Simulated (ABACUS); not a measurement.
**Single-point calculation at one volume of an equation of state of GaN (part 1 of 2)**

System: GaN (F-43m, 2 atoms in the cell).
Method: Kohn-Sham DFT of a periodic cell, PBE, PseudoDojo NC SR 0.4.1 PBE standard, no spin polarisation (ABACUS 3.10.1).

The structure derives from a Materials Project entry. It belongs to a series of runs on one base structure; here: volume scaled by 0.96.

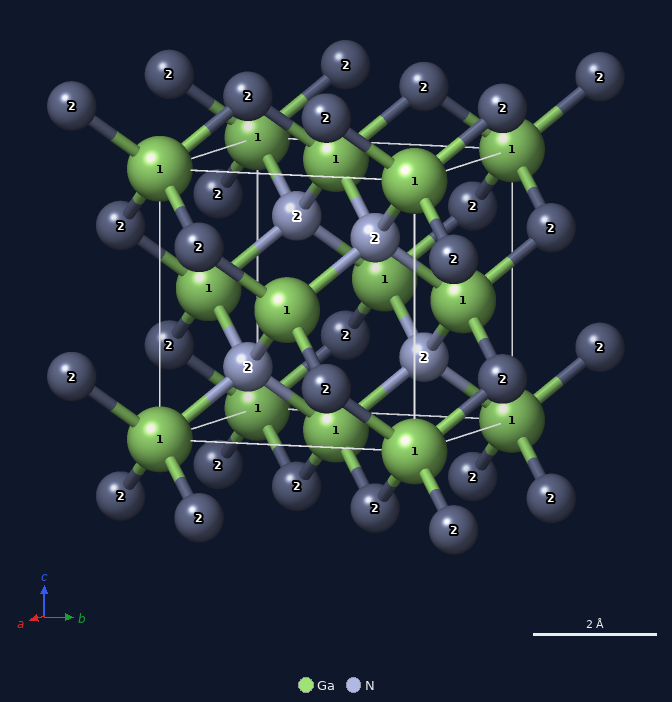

**Figure 1.** The structure as given in the input (ball-and-stick view of the cell 4 times as large as that of the calculation, set on its symmetry axes, seen slightly off an axis; neighbours outside the cell are drawn fainter; atoms are numbered from 1 in the order of the input). Near neighbours in the crystal (not all of them lie inside the picture): Ga has 4 N at 1.93 Å; N has 4 Ga at 1.93 Å.

Input file:
```
INPUT_PARAMETERS
suffix              GaN
calculation         scf
basis_type          lcao
pseudo_dir          ./
orbital_dir         ./
symmetry            1
dft_functional      pbe
ecutwfc             100
pseudo_rcut         10
nspin               1
nbands              13
ks_solver           genelpa
smearing_method     fd
smearing_sigma      0.00367493
scf_thr             1e-07
scf_nmax            100
mixing_type         broyden
mixing_beta         0.7
cal_force           1
cal_stress          1
out_mul             1
```

File STRU:
```
ATOMIC_SPECIES
Ga 69.7230 Ga.upf
N 14.0070 N.upf

NUMERICAL_ORBITAL
Ga_confined-atom_8au_1s1p1d.orb
N_confined-atom_6au_1s1p.orb

LATTICE_CONSTANT
1.8897261246

LATTICE_VECTORS
0.0000000000 2.2230441631 2.2230441631
2.2230441631 0.0000000000 2.2230441631
2.2230441631 2.2230441631 0.0000000000

ATOMIC_POSITIONS
Direct

Ga
0.0
1
0.0000000000 0.0000000000 0.0000000000 1 1 1

N
0.0
1
0.2500000000 0.2500000000 0.2500000000 1 1 1
```

File KPT:
```
K_POINTS
0
Gamma
10 10 10 0 0 0
```

Launched with:
```bash
OMP_NUM_THREADS=1 mpirun -np 4 abacus > log
```

The program's output:
```
ABACUS v3.10.1

               Atomic-orbital Based Ab-initio Computation at UStc

 ------------------------------------------------------------------------------------

 READING GENERAL INFORMATION
                           global_out_dir = OUT.GaN/
                           global_in_card = INPUT
                               pseudo_dir = ./
                              orbital_dir = ./
                                    DSIZE = 4
                                    GSIZE = 1

 READING UNITCELL INFORMATION
                                    ntype = 2
                  lattice constant (Bohr) = 1.88973
              lattice constant (Angstrom) = 1

 READING ATOM TYPE 1
                               atom label = Ga
                      L=0, number of zeta = 1
                      L=1, number of zeta = 1
                      L=2, number of zeta = 1
             number of atom for this type = 1

 READING ATOM TYPE 2
                               atom label = N
                      L=0, number of zeta = 1
                      L=1, number of zeta = 1
             number of atom for this type = 1

                        TOTAL ATOM NUMBER = 2
DIRECT COORDINATES
    atom                   x                   y                   z     mag                  vx                  vy                  vz
taud_Ga1            0.0000000000        0.0000000000        0.0000000000  0.0000        0.0000000000        0.0000000000        0.0000000000
taud_N1            0.2500000000        0.2500000000        0.2500000000  0.0000        0.0000000000        0.0000000000        0.0000000000

                          Volume (Bohr^3) = 148.276
                             Volume (A^3) = 21.9722

 Lattice vectors: (Cartesian coordinate: in unit of a_0)
                   +0            +2.22304            +2.22304
             +2.22304                  +0            +2.22304
             +2.22304            +2.22304                  +0
 Reciprocal vectors: (Cartesian coordinate: in unit of 2 pi/a_0)
            -0.224917           +0.224917           +0.224917
            +0.224917           -0.224917           +0.224917
            +0.224917           +0.224917           -0.224917
 The esolver type has been set to : ksdft_lcao

                PAO radial cut off (Bohr) = 10

 Read in pseudopotential file is Ga.upf
                     pseudopotential type = NC
          exchange-correlation functional = PBE
                 nonlocal core correction = 1
                        valence electrons = 13
                                     lmax = 2
                           number of zeta = 3
                     number of projectors = 6
                           L of projector = 0
                           L of projector = 0
                           L of projector = 1
                           L of projector = 1
                           L of projector = 2
                           L of projector = 2
                PAO radial cut off (Bohr) = 10

 Read in pseudopotential file is N.upf
                     pseudopotential type = NC
          exchange-correlation functional = PBE
                 nonlocal core correction = 1
                        valence electrons = 5
                                     lmax = 1
                           number of zeta = 2
                     number of projectors = 4
                           L of projector = 0
                           L of projector = 0
                           L of projector = 1
                           L of projector = 1
     initial pseudo atomic orbital number = 13

 SETUP THE ELECTRONS NUMBER
            electron number of element Ga = 13
      total electron number of element Ga = 13
             electron number of element N = 5
       total electron number of element N = 5
            AUTOSET number of electrons:  = 18
                           occupied bands = 9
                                   NLOCAL = 13
                                   NBANDS = 13
                                   NBANDS = 13
                                   NLOCAL = 13

%%%%%%%%%%%%%%%%%%%%%%%%%%%%%%%%%%%%%%%%%%%%%%%%%%%%%%%%%%%%%%%%%%%%%%%%%%%%%%%%%%%%%%%%%%%%%%%%%%%%%%%%%%
 Warning: the number of valence electrons in pseudopotential > 3 for Ga: [Ar] 3d10 4s2 4p1
 Pseudopotentials with additional electrons can yield (more) accurate outcomes, but may be less efficient.
 If you're confident that your chosen pseudopotential is appropriate, you can safely ignore this warning.
%%%%%%%%%%%%%%%%%%%%%%%%%%%%%%%%%%%%%%%%%%%%%%%%%%%%%%%%%%%%%%%%%%%%%%%%%%%%%%%%%%%%%%%%%%%%%%%%%%%%%%%%%%

 SETUP THE PLANE WAVE BASIS
 energy cutoff for charge/potential (unit:Ry) = 400
            fft grid for charge/potential = [ 40, 40, 40 ]
                        fft grid division = [ 5, 5, 5 ]
        big fft grid for charge/potential = [ 8, 8, 8 ]
                                     nbxx = 128
                                     nrxx = 16000

 SETUP PLANE WAVES FOR CHARGE/POTENTIAL
                    number of plane waves = 19987
                         number of sticks = 967

 PARALLEL PW FOR CHARGE/POTENTIAL
     PROC   COLUMNS(POT)             PW
        1            241           4997
        2            241           4997
        3            244           4996
        4            241           4997
 --------------- sum -------------------
        4            967          19987
                            number of |g| = 240
                                  max |g| = 36.1701
                                  min |g| = 0.151763

----------- Double Check Mixing Parameters Begin ------------
mixing_type: broyden
mixing_beta: 0.7
mixing_gg0: 1
mixing_gg0_min: 0.1
mixing_ndim: 8
----------- Double Check Mixing Parameters End ------------

 LATTICE VECTORS: (CARTESIAN COORDINATE: IN UNIT OF A0)
                   +0            +2.22304            +2.22304
             +2.22304                  +0            +2.22304
             +2.22304            +2.22304                  +0
                       right hand lattice = 1
                                   NORM_A = 3.14386
                                   NORM_B = 3.14386
                                   NORM_C = 3.14386
                           ALPHA (DEGREE) = 60
                           BETA  (DEGREE) = 60
                           GAMMA (DEGREE) = 60

 The lattice vectors have been changed (STRU_SIMPLE.cif)

(for optimal symmetric configuration:)
                             BRAVAIS TYPE = 3
                     BRAVAIS LATTICE NAME = 03. Cubic F (face-centered)
                                    ibrav = 3
                                    IBRAV = 3
                                  BRAVAIS = FACE CENTERED CUBIC
                       LATTICE CONSTANT A = 4.44609
Original cell was already a primitive cell.
                        ROTATION MATRICES = 48
              PURE POINT GROUP OPERATIONS = 24
                   SPACE GROUP OPERATIONS = 24
                                       C2 = 3
                                       C3 = 8
                                       C4 = 0
                                       C6 = 0
                                       S1 = 6
                                       S3 = 0
                                       S4 = 6
                                       S6 = 0
                              POINT GROUP = T_d
                                       C2 = 3
                                       C3 = 8
                                       C4 = 0
                                       C6 = 0
                                       S1 = 6
                                       S3 = 0
                                       S4 = 6
                                       S6 = 0
               POINT GROUP IN SPACE GROUP = T_d

 SETUP K-POINTS
                                    nspin = 1
                   Input type of k points = Monkhorst-Pack(Gamma)
                                   nkstot = 1000
                       right hand lattice = 1
(for reciprocal lattice: )
                             BRAVAIS TYPE = 2
                     BRAVAIS LATTICE NAME = 02. Cubic I (body-centered)
                                    ibrav = 2
                       right hand lattice = 1
(for k-lattice: )
                             BRAVAIS TYPE = 2
                     BRAVAIS LATTICE NAME = 02. Cubic I (body-centered)
                                    ibrav = 2
                       right hand lattice = 1
                        ROTATION MATRICES = 48
                               nkstot_ibz = 47
K-POINTS REDUCTION ACCORDING TO SYMMETRY
     IBZ    DIRECT_X    DIRECT_Y    DIRECT_Z  WEIGHT  ibz2bz
       1  0.00000000  0.00000000  0.00000000  0.0010       0
       2  0.10000000  0.10000000  0.10000000  0.0080       1
       3  0.20000000  0.20000000  0.20000000  0.0080       2
       4  0.30000000  0.30000000  0.30000000  0.0080       3
       5  0.40000000  0.40000000  0.40000000  0.0080       4
       6  0.50000000  0.50000000  0.50000000  0.0040       5
       7  0.10000000  0.10000000  0.00000000  0.0060      11
       8  0.20000000  0.20000000  0.10000000  0.0240      12
       9  0.30000000  0.30000000  0.20000000  0.0240      13
      10  0.40000000  0.40000000  0.30000000  0.0240      14
      11  0.50000000  0.50000000  0.40000000  0.0240      15
      12  0.50000000  0.40000000  0.40000000  0.0240      16
      13  0.40000000  0.30000000  0.30000000  0.0240      17
      14  0.30000000  0.20000000  0.20000000  0.0240      18
      15  0.10000000  0.10000000  0.20000000  0.0120      19
      16  0.20000000  0.20000000  0.00000000  0.0060      22
      17  0.30000000  0.30000000  0.10000000  0.0240      23
      18  0.40000000  0.40000000  0.20000000  0.0240      24
      19  0.50000000  0.50000000  0.30000000  0.0240      25
      20 -0.40000000  0.40000000  0.40000000  0.0240      26
      21  0.50000000  0.30000000  0.30000000  0.0240      27
      22  0.40000000  0.20000000  0.20000000  0.0120      28
      23  0.30000000  0.30000000  0.00000000  0.0060      33
      24  0.40000000  0.40000000  0.10000000  0.0240      34
      25  0.50000000  0.50000000  0.20000000  0.0240      35
      26 -0.30000000  0.40000000  0.40000000  0.0240      36
      27 -0.40000000  0.30000000  0.30000000  0.0120      37
      28  0.40000000  0.40000000  0.00000000  0.0060      44
      29  0.50000000  0.50000000  0.10000000  0.0240      45
      30 -0.20000000  0.40000000  0.40000000  0.0120      46
[... 17 further k points ...]

                               nkstot now = 47
[... K-POINTS DIRECT COORDINATES: 47 rows ...]

           k-point number in this process = 47
       minimum distributed K point number = 47
[... stars of the k points ...]

[... K-POINTS CARTESIAN COORDINATES: 47 rows ...]

[... K-POINTS DIRECT COORDINATES: 47 rows ...]

 SETUP PLANE WAVES FOR WAVE FUNCTIONS
     energy cutoff for wavefunc (unit:Ry) = 100
              fft grid for wave functions = [ 40, 40, 40 ]
                    number of plane waves = 3383
                         number of sticks = 301

 PARALLEL PW FOR WAVE FUNCTIONS
     PROC   COLUMNS(POT)             PW
        1             75            846
        2             75            846
        3             75            846
        4             76            845
 --------------- sum -------------------
        4            301           3383

 SET NONLOCAL PSEUDOPOTENTIAL PROJECTORS
 SET NONLOCAL PSEUDOPOTENTIAL PROJECTORS
 max number of nonlocal projetors among all species is 6

 -------------------------------------------
 SELF-CONSISTENT
 -------------------------------------------
```
